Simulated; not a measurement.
**Cu: energy landscapes**

This session takes Cu and sets out to compute the harmonic modes and trace the energy along mode 1.

Program: an electronic-structure code. Level of theory: DFT PBEsol, scalar-relativistic, plane waves, PAW. These are calculated values, not measurements.

5 further runs of the same task are left out: 1 that didn't finish, 4 set aside as unsound or not needed. Runs told in other sessions of the task aren't counted.

## 1. The system as given

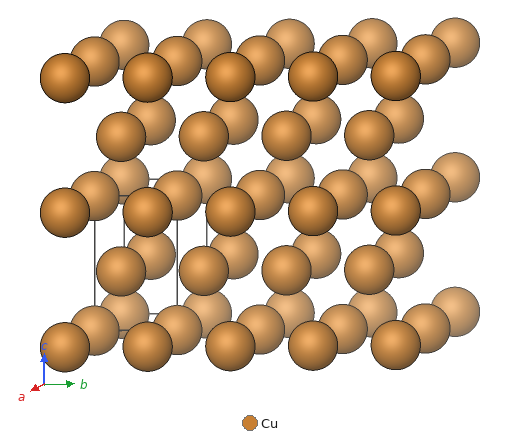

The starting structure, seen slightly off an axis (copper orange). 2×4×2 cells are drawn. Atoms on the faces are drawn again on the opposite ones.

As a file:

```
Cu
1.0
    -1.44509    1.44509    1.36001
     1.44509   -1.44509    1.36001
     2.89018    2.89018    0.00000
Cu
2
Cartesian
  0.0000 0.0000 0.0000
  1.4451 1.4451 1.3600
```

It goes back to an entry of the Materials Project, which need not be the stable form.

It is built from the cell relaxed beforehand with the same method (11.36 Å³/atom).

## 2. The undisturbed cell

input.yaml reads:

```yaml
crystal:
  lattice:
    - [-1.4450917219, 1.4450917219, 1.3600072129]
    - [1.4450917219, -1.4450917219, 1.3600072129]
    - [2.8901834438, 2.8901834438, 0.0]
  atoms:
    - { symbol: Cu, position: [0.0, 0.0, 0.0] }
    - { symbol: Cu, position: [0.5, 0.5, 0.5] }
basis:
  ecutwfc: 420
kpoints:
  mp_grid: { grid: [26, 26, 14] }
hamiltonian:
  xc: pbesol
scf:
  occupations: { method: gaussian, width: 0.15 }
output:
  forces: true
  stress: true
  eigenvalues: true
```

The run is started by

```
> dft run input.yaml --threads 2 --pin off --max-ram 5120MiB --backend cpu --events-out ev --progress --plain --runs-dir out
```

The program printed, cut to the lines that bear on the results:

```text
Warning: RAYON_NUM_THREADS=2 ignored (pool sized by the plan → 2); use --threads N
[...]
Pseudopotentials: kind: paw
Pseudopotential: Cu, paw, valence charge 19, recommended cutoff 420 eV (normal), Cu.paw
Functional definition: PBEsol
[...]
Crystal: 2 atoms, lattice volume = 22.721 Å³
Basis set: ecut = 420 eV, 451 PW (Γ), exchange–correlation on 36×36×60 points (8 copies of the dense FFT grid, shifted against one another)
Bands: 23, of which v1, the nominal top of the filled ones, is band 19 counted from 1 (18 counted from 0)
Symmetry: 16 space group operations
Space group: I4/mmm (ITA 139), of the structure as read, at distance tolerance 2.8e-5 Å
k-points: 1464 of 9464
[...]
SCF iter   1: F=—  HF=-13177.484949 eV  |F-HF|=—  |Δ(HF+E_count)|=         —  Δρ=2.17e-2  dr2=5.52e-2  ethr=1.77e-3  ⟨swp⟩=5.0  Hψ=123348  notcnv=0
[...]
SCF iter   6: F=-13177.472369 eV  HF=-13177.472369 eV  |F-HF|=1.09e-11  |Δ(HF+E_count)|=   7.04e-9  Δρ=1.86e-7  dr2=1.66e-12  ethr=1.71e-11  ⟨swp⟩=2.8  Hψ=116009  notcnv=0
[...]
SCF converged after 6 iterations
Free energy (F): -13177.472369 eV
[...]
E sigma→0 (E₀):  -13177.468517 eV
Entropy (-TS):   -0.007705 eV (-3.853 meV/atom)
Fermi energy:    17.434507 eV
[...]
--- Forces (eV/Å), atoms counted from 1 ---
  atom   1  Cu     0.00000000     0.00000000     0.00000000
  atom   2  Cu     0.00000000     0.00000000     0.00000000
[...]
--- Stress (GPa, compression-positive) ---
       -0.012521       0.087337       0.000000
        0.087337      -0.012521      -0.000000
        0.000000       0.000000       0.022519
  P = ⅓ Tr σ = -0.0008 GPa (-0.008 kbar)
--- Band table (eV; the first three rows and the last of 1464) ---
  k-point 0: bands = ["-94.9187", "-94.9009", "-52.4971", "-52.4146", "-52.3725", "-52.3675", "-52.3657", "-52.3631", "7.6920", "12.1170", "13.6802", "14.0641", "14.3245", "14.3259", "15.0823", "15.1645", "15.3703", "15.4435", "16.0786", "16.3589", "21.5427", "36.2971", "36.5892"]
[...]
```

It took 30 s on 2 threads of Intel Xeon at 2.50GHz (Skylake/Cascade Lake), shared host; peak memory 0.87 GiB.

The cell is repeated 2 times, 2 atoms in all. The reference gives a free energy of -13177.4724 eV, pressure 0.00 GPa, largest force 0.000 eV/Å and gap on the mesh none (metal).

## 3. Normal modes

input.yaml: that of step 2 with these lines changed.

```diff
@@ -17,4 +17,8 @@
 output:
-  forces: true
-  stress: true
   eigenvalues: true
+phonons:
+  method: fd
+  supercell: [1, 1, 1]
+  amplitude: 0.02
+  eigenvectors: true
+  dielectric: false
```

The run is started by

```
> dft run input.yaml --threads 2 --pin off --max-ram 5120MiB --backend cpu --events-out ev --progress --plain --runs-dir out
```

The program printed, cut to the lines that bear on the results:

```text
Warning: RAYON_NUM_THREADS=2 ignored (pool sized by the plan → 2); use --threads N
[...]
[... 3 set-up lines as earlier in the session ...]
[...]
Crystal: 2 atoms, lattice volume = 22.721 Å³
Basis set: ecut = 420 eV, 451 PW (Γ), exchange–correlation on 36×36×60 points (8 copies of the dense FFT grid, shifted against one another)
Bands: 23, of which v1, the nominal top of the filled ones, is band 19 counted from 1 (18 counted from 0)
[... 1 set-up line as earlier in the session ...]
k-points: 1464 of 9464
[...]
SCF iter   1: F=—  HF=-13177.484949 eV  |F-HF|=—  |Δ(HF+E_count)|=         —  Δρ=2.17e-2  dr2=5.52e-2  ethr=1.77e-3  ⟨swp⟩=5.0  Hψ=123348  notcnv=0
[...]
Symmetry: 2 space group operations
[...]
E sigma→0 (E₀):  -13177.468517 eV
Entropy (-TS):   -0.007705 eV (-3.853 meV/atom)
Fermi energy:    17.434507 eV
[...]
--- Forces (eV/Å), atoms counted from 1 ---
  atom   1  Cu     0.00000000     0.00000000    -0.00000000
  atom   2  Cu     0.00000000     0.00000000    -0.00000000
[...]
--- Band table (eV; the first three rows and the last of 1464) ---
[... band rows left out ...]
[...]
--- Phonons: 2 displaced members + reference (amplitude 0.02 Å, Σ member SCF iterations 14) ---
  symmetry images taken by strict's conditions (phonons.symmetry_images: auto; settled by no image being taken that strict refuses)
  ASR residual: 1.754e-4 → 0.000e0 eV/Å²; symmetrization residual: 1.332e-15 eV/Å²
  largest component of a force at the reference: 2.7e-29 eV/Å
  ASR residual per site (eV/Å²): 1.75e-4 1.75e-4
  Γ frequencies (cm⁻¹): -52.00 0.00 0.00 0.00 169.69 263.38
  density of states and harmonic sums: on the 27×27×15 q-mesh, interpolated from the force constants of a 1×1×1 supercell (no non-analytic term)
  largest difference from the sums on the solved wave vectors: F 3.60e-1 eV, S 5.32e-4 and C_V 1.72e-4 eV/K
[...]
```

Run time: 3 min. Hardware: 2 threads of Intel Xeon at 2.50GHz (Skylake/Cascade Lake), shared host; peak memory 1.7 GiB.

The modes, lowest first (cm⁻¹, without the LO–TO term): 1: 52i, 2: 0, 3: 0, 4: 0, 5: 170, 6: 263. The cell doubles the primitive one, so its zone centre also holds the primitive cell's point q = (0, 0, 1/2). Three modes near zero are the rigid translations.

## 4. Setting up freezing in a mode

Mode 1 of the phonon run on this cell, counted from the lowest, is frozen in: each atom moves by x times its row below, so x is the largest displacement.

```
atom      ux      uy     uz
 Cu1  -0.707   0.707  0.000
 Cu2   0.707  -0.707  0.000
```

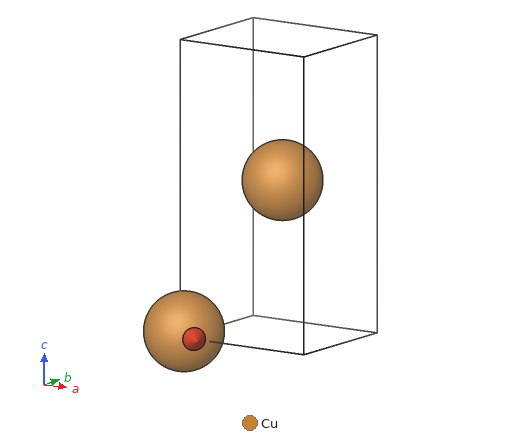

The mode's pattern as arrows, enlarged. Each atom of the cell is drawn once.

## 5. x = -0.400 Å

input.yaml reads:

```yaml
crystal:
  lattice:
    - [-1.4450917219, 1.4450917219, 1.3600072129]
    - [1.4450917219, -1.4450917219, 1.3600072129]
    - [2.8901834438, 2.8901834438, 0.0]
  atoms:
    - { symbol: Cu, position: [-0.0978632388, 0.0978632388, 0.0] }
    - { symbol: Cu, position: [0.5978632388, 0.4021367612, 0.5] }
basis:
  ecutwfc: 420
kpoints:
  mp_grid: { grid: [26, 26, 14] }
hamiltonian:
  xc: pbesol
scf:
  occupations: { method: gaussian, width: 0.15 }
output:
  forces: true
  stress: true
  eigenvalues: true
```

The run is started by

```
> dft run input.yaml --threads 2 --pin off --max-ram 5120MiB --backend cpu --events-out ev --progress --plain --runs-dir out
```

The program printed, cut to the lines that bear on the results:

```text
Warning: RAYON_NUM_THREADS=2 ignored (pool sized by the plan → 2); use --threads N
[...]
[... 3 set-up lines as earlier in the session ...]
[...]
Crystal: 2 atoms, lattice volume = 22.721 Å³
Basis set: ecut = 420 eV, 451 PW (Γ), exchange–correlation on 36×36×60 points (8 copies of the dense FFT grid, shifted against one another)
Bands: 23, of which v1, the nominal top of the filled ones, is band 19 counted from 1 (18 counted from 0)
Symmetry: 8 space group operations
Space group: Cmcm (ITA 63), of the structure as read, at distance tolerance 2.8e-5 Å
k-points: 1464 of 9464
[...]
SCF iter   1: F=—  HF=-13177.423340 eV  |F-HF|=—  |Δ(HF+E_count)|=         —  Δρ=2.21e-2  dr2=5.74e-2  ethr=1.77e-3  ⟨swp⟩=5.0  Hψ=123583  notcnv=0
[...]
SCF iter   6: F=-13177.410330 eV  HF=-13177.410330 eV  |F-HF|=4.55e-11  |Δ(HF+E_count)|=   3.93e-9  Δρ=5.51e-7  dr2=6.06e-11  ethr=1.29e-11  ⟨swp⟩=2.6  Hψ=128050  notcnv=0
the search or the solves at the SCF's close seem to have found levels that the self-consistency loop had missed (the run counts 1). By its estimate they hold under 1e-12 electrons; where the run keeps them, the occupations were computed again with them
[...]
SCF converged after 6 iterations
Free energy (F): -13177.410330 eV
[...]
E sigma→0 (E₀):  -13177.407075 eV
Entropy (-TS):   -0.006511 eV (-3.255 meV/atom)
Fermi energy:    17.425470 eV
[...]
--- Forces (eV/Å), atoms counted from 1 ---
  atom   1  Cu    -0.36238822     0.36238822     0.00000000
  atom   2  Cu     0.36238822    -0.36238822     0.00000000
[...]
--- Stress (GPa, compression-positive) ---
        6.753893      -1.968096       0.000000
       -1.968096       6.753893      -0.000000
        0.000000       0.000000      -7.046197
  P = ⅓ Tr σ = 2.1539 GPa (21.539 kbar)
--- Band table (eV; the first three rows and the last of 1464) ---
[... band rows left out ...]
[...]
```

Wall time 43 s (2 threads of Intel Xeon at 2.50GHz (Skylake/Cascade Lake), shared host); peak memory 0.88 GiB.

## 6. Point x = 0.300 Å

input.yaml: that of step 5 with these lines changed.

```diff
@@ -6,4 +6,4 @@
   atoms:
-    - { symbol: Cu, position: [-0.0978632388, 0.0978632388, 0.0] }
-    - { symbol: Cu, position: [0.5978632388, 0.4021367612, 0.5] }
+    - { symbol: Cu, position: [0.0733974291, -0.0733974291, 0.0] }
+    - { symbol: Cu, position: [0.4266025709, 0.5733974291, 0.5] }
 basis:
```

The run is started by

```
> dft run input.yaml --threads 2 --pin off --max-ram 5120MiB --backend cpu --events-out ev --progress --plain --runs-dir out
```

The program printed, cut to the lines that bear on the results:

```text
Warning: RAYON_NUM_THREADS=2 ignored (pool sized by the plan → 2); use --threads N
[...]
[... 3 set-up lines as earlier in the session ...]
[...]
Crystal: 2 atoms, lattice volume = 22.721 Å³
Basis set: ecut = 420 eV, 451 PW (Γ), exchange–correlation on 36×36×60 points (8 copies of the dense FFT grid, shifted against one another)
Bands: 23, of which v1, the nominal top of the filled ones, is band 19 counted from 1 (18 counted from 0)
[... 2 set-up lines as earlier in the session ...]
k-points: 1464 of 9464
[...]
SCF iter   1: F=—  HF=-13177.487263 eV  |F-HF|=—  |Δ(HF+E_count)|=         —  Δρ=2.18e-2  dr2=5.56e-2  ethr=1.77e-3  ⟨swp⟩=4.9  Hψ=123108  notcnv=0
[...]
SCF iter   6: F=-13177.474604 eV  HF=-13177.474604 eV  |F-HF|=2.18e-11  |Δ(HF+E_count)|=   7.94e-9  Δρ=4.19e-7  dr2=2.76e-11  ethr=1.42e-11  ⟨swp⟩=2.2  Hψ=109896  notcnv=0
[...]
SCF converged after 6 iterations
Free energy (F): -13177.474604 eV
[...]
E sigma→0 (E₀):  -13177.471072 eV
Entropy (-TS):   -0.007065 eV (-3.533 meV/atom)
Fermi energy:    17.423257 eV
[...]
--- Forces (eV/Å), atoms counted from 1 ---
  atom   1  Cu     0.11135994    -0.11135994     0.00000000
  atom   2  Cu    -0.11135994     0.11135994     0.00000000
[...]
--- Stress (GPa, compression-positive) ---
        3.139452      -2.645187      -0.000000
       -2.645187       3.139452      -0.000000
       -0.000000      -0.000000      -4.473865
  P = ⅓ Tr σ = 0.6017 GPa (6.017 kbar)
--- Band table (eV; the first three rows and the last of 1464) ---
  k-point 0: bands = ["-94.9170", "-94.8998", "-52.4941", "-52.3932", "-52.3830", "-52.3756", "-52.3661", "-52.3598", "7.6887", "12.1113", "13.7916", "14.1640", "14.3210", "14.7191", "14.9245", "14.9984", "15.0598", "15.7167", "15.7307", "16.3549", "21.5382", "37.0407", "37.3071"]
[...]
```

Run time: 35 s. Hardware: 2 threads of Intel Xeon at 2.50GHz (Skylake/Cascade Lake), shared host; peak memory 0.86 GiB.

## 7. Variant: ecutwfc 22.0 Ry

input.yaml: that of step 6 with these lines changed.

```diff
@@ -9,3 +9,3 @@
 basis:
-  ecutwfc: 420
+  ecutwfc: "22.0 Ry"
 kpoints:
@@ -18,3 +18,3 @@
   forces: true
+  eigenvalues: true
   stress: true
-  eigenvalues: true
```

The run is started by

```
> dft run input.yaml --threads 2 --pin off --max-ram 5120MiB --backend cpu --events-out ev --progress --plain --runs-dir out
```

The program printed, cut to the lines that bear on the results:

```text
Warning: basis.ecutwfc = 299.325248705868 eV is below the records' recommended 420 eV, and the density's cutoff is lower with it unless basis.ecutrho_ratio is high enough to keep the records' density cutoff: compare with a run at a higher cutoff
Warning: RAYON_NUM_THREADS=2 ignored (pool sized by the plan → 2); use --threads N
[...]
[... 3 set-up lines as earlier in the session ...]
[...]
Crystal: 2 atoms, lattice volume = 22.721 Å³
Basis set: ecut = 299.325248705868 eV, 265 PW (Γ), exchange–correlation on 30×30×48 points (8 copies of the dense FFT grid, shifted against one another)
Bands: 23, of which v1, the nominal top of the filled ones, is band 19 counted from 1 (18 counted from 0)
[... 2 set-up lines as earlier in the session ...]
k-points: 1464 of 9464
[...]
SCF iter   1: F=—  HF=-13176.935628 eV  |F-HF|=—  |Δ(HF+E_count)|=         —  Δρ=2.63e-2  dr2=7.31e-2  ethr=1.77e-3  ⟨swp⟩=3.7  Hψ=116440  notcnv=0
[...]
SCF iter   7: F=-13176.864235 eV  HF=-13176.864235 eV  |F-HF|=1.29e-10  |Δ(HF+E_count)|=   4.50e-8  Δρ=1.74e-6  dr2=3.73e-10  ethr=1.91e-10  ⟨swp⟩=3.0  Hψ=95258  notcnv=0
the search or the solves at the SCF's close seem to have found levels that the self-consistency loop had missed (the run counts 1). By its estimate they hold under 1e-12 electrons; where the run keeps them, the occupations were computed again with them
[...]
SCF converged after 7 iterations
Free energy (F): -13176.864235 eV
[...]
E sigma→0 (E₀):  -13176.860765 eV
Entropy (-TS):   -0.006941 eV (-3.471 meV/atom)
Fermi energy:    17.344639 eV
[...]
--- Forces (eV/Å), atoms counted from 1 ---
  atom   1  Cu     0.10492234    -0.10492234     0.00000000
  atom   2  Cu    -0.10492234     0.10492234     0.00000000
[...]
--- Stress (GPa, compression-positive) ---
        6.728079      -2.224399       0.000000
       -2.224399       6.728079       0.000000
        0.000000       0.000000      -2.342038
  P = ⅓ Tr σ = 3.7047 GPa (37.047 kbar)
--- Band table (eV; the first three rows and the last of 1464) ---
[... band rows left out ...]
[...]
```

It took 36 s on 2 threads of Intel Xeon at 2.50GHz (Skylake/Cascade Lake), shared host; peak memory 0.71 GiB.

| run | ending | energy change | pressure (GPa) | gap (eV) | force (eV/Å) | cycles | time |
| --- | --- | --- | --- | --- | --- | --- | --- |
| step 6 | converged | 0 | 0.6 | 0.00 | 0.16 | 6 | 35 s |
| variant | converged | +305.2 meV/atom | 3.7 | 0.00 | 0.15 | 7 | 36 s |

Changing the cutoff moves the energy by +305.2 meV/atom, and the pressure goes from 0.6 to 3.7 GPa. The lower cutoff gives the higher energy: the smaller basis describes the state less well. The log warns that the cutoff is under what these potentials recommend, so the shift is basis error. These settings are too coarse to quote as the system's properties.

## 8. Point x = -0.200 Å

input.yaml: that of step 6 with these lines changed.

```diff
@@ -6,4 +6,4 @@
   atoms:
-    - { symbol: Cu, position: [0.0733974291, -0.0733974291, 0.0] }
-    - { symbol: Cu, position: [0.4266025709, 0.5733974291, 0.5] }
+    - { symbol: Cu, position: [-0.0489316194, 0.0489316194, 0.0] }
+    - { symbol: Cu, position: [0.5489316194, 0.4510683806, 0.5] }
 basis:
```

The run is started by

```
> dft run input.yaml --threads 2 --pin off --max-ram 5120MiB --backend cpu --events-out ev --progress --plain --runs-dir out
```

The program printed, cut to the lines that bear on the results:

```text
[...]
SCF converged after 6 iterations
Free energy (F): -13177.485765 eV
[...]
E sigma→0 (E₀):  -13177.481735 eV
Entropy (-TS):   -0.008061 eV (-4.030 meV/atom)
Fermi energy:    17.422886 eV
[...]
--- Forces (eV/Å), atoms counted from 1 ---
  atom   1  Cu     0.00962494    -0.00962494     0.00000000
  atom   2  Cu    -0.00962494     0.00962494     0.00000000
[...]
--- Stress (GPa, compression-positive) ---
        1.217437      -1.802601      -0.000000
       -1.802601       1.217437       0.000000
       -0.000000       0.000000      -2.279295
  P = ⅓ Tr σ = 0.0519 GPa (0.519 kbar)
--- Band table (eV; the first three rows and the last of 1464) ---
  k-point 0: bands = ["-94.9156", "-94.8986", "-52.4894", "-52.3988", "-52.3764", "-52.3696", "-52.3658", "-52.3635", "7.6895", "12.1137", "13.7338", "14.2343", "14.2464", "14.5131", "14.9907", "15.0946", "15.2112", "15.5578", "15.9185", "16.3550", "21.5361", "36.6257", "36.9232"]
[...]
```

It took 33 s on 2 threads of Intel Xeon at 2.50GHz (Skylake/Cascade Lake), shared host; peak memory 0.87 GiB.

## 9. A further run, with the input changed

input.yaml: that of step 8 with these lines changed.

```diff
@@ -16,5 +16,8 @@
   occupations: { method: gaussian, width: 0.15 }
+  max_iter: 80
 output:
   forces: true
+  eigenvalues: true
   stress: true
-  eigenvalues: true
+magnetization:
+  spin_polarized: 2.5
```

The run is started by

```
> dft run input.yaml --threads 2 --pin off --max-ram 5120MiB --backend cpu --events-out ev --progress --plain --runs-dir out
```

The program printed:

```text
Error: YAML parse error: error: line 23 column 19: invalid boolean (strict mode expects true/false)
  --> <input>:23:19
   |
21 |   stress: true
22 | magnetization:
23 |   spin_polarized: 2.5
   |                   ^ invalid boolean (strict mode expects true/false)
```

Wall time 0.07 s (2 threads of Intel Xeon at 2.50GHz (Skylake/Cascade Lake), shared host); peak memory 0.027 GiB.

## 10. Why it ended so

The run ended at the input check. The line that matters: «line 23 column 19: invalid boolean (strict mode expects true/false)»

The suspect setting: magnetization.spin_polarized is 2.5. A value is not one that its key takes.

What to do: delete magnetization.spin_polarized (the default then holds).

## 11. x = 0.100 Å

input.yaml: that of step 8 with these lines changed.

```diff
@@ -6,4 +6,4 @@
   atoms:
-    - { symbol: Cu, position: [-0.0489316194, 0.0489316194, 0.0] }
-    - { symbol: Cu, position: [0.5489316194, 0.4510683806, 0.5] }
+    - { symbol: Cu, position: [0.0244658097, -0.0244658097, 0.0] }
+    - { symbol: Cu, position: [0.4755341903, 0.5244658097, 0.5] }
 basis:
```

The run is started by

```
> dft run input.yaml --threads 2 --pin off --max-ram 5120MiB --backend cpu --events-out ev --progress --plain --runs-dir out
```

The program printed, cut to the lines that bear on the results:

```text
Warning: RAYON_NUM_THREADS=2 ignored (pool sized by the plan → 2); use --threads N
[...]
[... 3 set-up lines as earlier in the session ...]
[...]
Crystal: 2 atoms, lattice volume = 22.721 Å³
Basis set: ecut = 420 eV, 451 PW (Γ), exchange–correlation on 36×36×60 points (8 copies of the dense FFT grid, shifted against one another)
Bands: 23, of which v1, the nominal top of the filled ones, is band 19 counted from 1 (18 counted from 0)
[... 2 set-up lines as earlier in the session ...]
k-points: 1464 of 9464
[...]
SCF iter   1: F=—  HF=-13177.490524 eV  |F-HF|=—  |Δ(HF+E_count)|=         —  Δρ=2.17e-2  dr2=5.54e-2  ethr=1.77e-3  ⟨swp⟩=5.0  Hψ=123820  notcnv=0
[...]
SCF iter   6: F=-13177.477886 eV  HF=-13177.477886 eV  |F-HF|=9.09e-12  |Δ(HF+E_count)|=   8.04e-9  Δρ=2.10e-7  dr2=3.10e-12  ethr=1.57e-11  ⟨swp⟩=2.8  Hψ=111847  notcnv=0
[...]
SCF converged after 6 iterations
Free energy (F): -13177.477886 eV
[...]
E sigma→0 (E₀):  -13177.473996 eV
Entropy (-TS):   -0.007781 eV (-3.891 meV/atom)
Fermi energy:    17.429667 eV
[...]
--- Forces (eV/Å), atoms counted from 1 ---
  atom   1  Cu    -0.03347369     0.03347369     0.00000000
  atom   2  Cu     0.03347369    -0.03347369     0.00000000
[...]
--- Stress (GPa, compression-positive) ---
        0.264185      -0.507758       0.000000
       -0.507758       0.264185      -0.000000
       -0.000000       0.000000      -0.620422
  P = ⅓ Tr σ = -0.0307 GPa (-0.307 kbar)
--- Band table (eV; the first three rows and the last of 1464) ---
  k-point 0: bands = ["-94.9178", "-94.9003", "-52.4944", "-52.4106", "-52.3710", "-52.3680", "-52.3666", "-52.3650", "7.6912", "12.1162", "13.6941", "14.1145", "14.3035", "14.3745", "15.0551", "15.1439", "15.3793", "15.4223", "16.0374", "16.3576", "21.5401", "36.3790", "36.6751"]
[...]
```

Wall time 31 s (2 threads of Intel Xeon at 2.50GHz (Skylake/Cascade Lake), shared host); peak memory 0.88 GiB.

## 12. Point x = 0.350 Å

input.yaml: that of step 11 with these lines changed.

```diff
@@ -6,4 +6,4 @@
   atoms:
-    - { symbol: Cu, position: [0.0244658097, -0.0244658097, 0.0] }
-    - { symbol: Cu, position: [0.4755341903, 0.5244658097, 0.5] }
+    - { symbol: Cu, position: [0.0856303339, -0.0856303339, 0.0] }
+    - { symbol: Cu, position: [0.4143696661, 0.5856303339, 0.5] }
 basis:
```

The run is started by

```
> dft run input.yaml --threads 2 --pin off --max-ram 5120MiB --backend cpu --events-out ev --progress --plain --runs-dir out
```

The program printed, cut to the lines that bear on the results:

```text
[...]
SCF converged after 6 iterations
Free energy (F): -13177.451386 eV
[...]
E sigma→0 (E₀):  -13177.448092 eV
Entropy (-TS):   -0.006589 eV (-3.294 meV/atom)
Fermi energy:    17.423620 eV
[...]
--- Forces (eV/Å), atoms counted from 1 ---
  atom   1  Cu     0.22238027    -0.22238027     0.00000000
  atom   2  Cu    -0.22238027     0.22238027     0.00000000
[...]
--- Stress (GPa, compression-positive) ---
        4.706945      -2.609664       0.000000
       -2.609664       4.706945       0.000000
        0.000000      -0.000000      -5.770372
  P = ⅓ Tr σ = 1.2145 GPa (12.145 kbar)
--- Band table (eV; the first three rows and the last of 1464) ---
  k-point 0: bands = ["-94.9209", "-94.9028", "-52.5043", "-52.4030", "-52.3803", "-52.3769", "-52.3701", "-52.3595", "7.6892", "12.1144", "13.8245", "14.1169", "14.3083", "14.8377", "14.8996", "14.9009", "15.0661", "15.6138", "15.7799", "16.3571", "21.5443", "37.3124", "37.5379"]
[...]
```

Wall time 35 s (2 threads of Intel Xeon at 2.50GHz (Skylake/Cascade Lake), shared host); peak memory 0.87 GiB.

(Part 1 of 2 ends here.)
